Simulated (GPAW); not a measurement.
# What local fields do to BN

BN, hexagonal, space group P6₃/mmc (No. 194); a = 2.498 Å and c = 6.636 Å. The run used PBE in GPAW, with local fields in the random-phase approximation (RPA), on a mesh of 15 × 15 × 5 k-points, with Lorentzian lines of 0.30 eV full width, widened afterwards by a Gaussian of 0.46 eV to dampen the ripples of the k-mesh. The field points across the optic axis.

The dashed curve comes from the same bands and matrix elements, but takes the inner field as uniform.

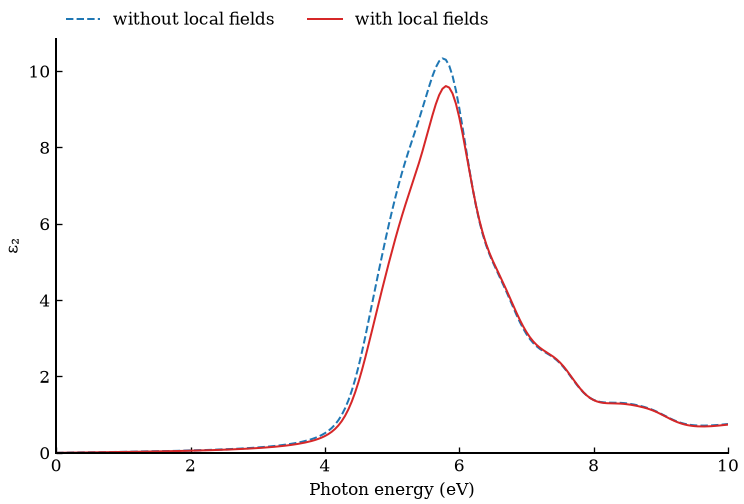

Local fields take the electrons' dielectric constant ε∞ from 4.85 to 4.62, a change of −4.7 %. Over the range shown they shrink the area under ε₂ by 7 %. The tallest peak of ε₂ stays near 5.8 eV while its height goes from 10.3 to 9.61.

Small bumps, above all near the onset, can be left over from the k-mesh. Excitons are missing, so measured absorption is stronger near its onset. The smallest gap of all, 4.26 eV on the mesh, is indirect; the weak absorption that sets in there needs phonons and is missing here. PBE as a rule gives too small gaps, so direct absorption probably starts at a higher energy in the real crystal.

Unless a measurement is named, the values are calculated.

Wall times in the study that this comes from, which may hold more runs than are used here (GPAW, PBE, BN, 4 atoms, cutoff 500 eV), all on 1 thread of AMD EPYC 9R14 (Zen 4), shared host:

| run | k-mesh | local-field cutoff | wall time |
| --- | --- | --- | --- |
| SCF | 12×12×4 | – | 8.9 s |
| states at fixed density | 15×15×5 | – | 28 s |
| dielectric function | 15×15×5 | 50 eV | 5.7 s |

Each time is that of one step. Some steps read the files of earlier runs, which need not all be listed here.
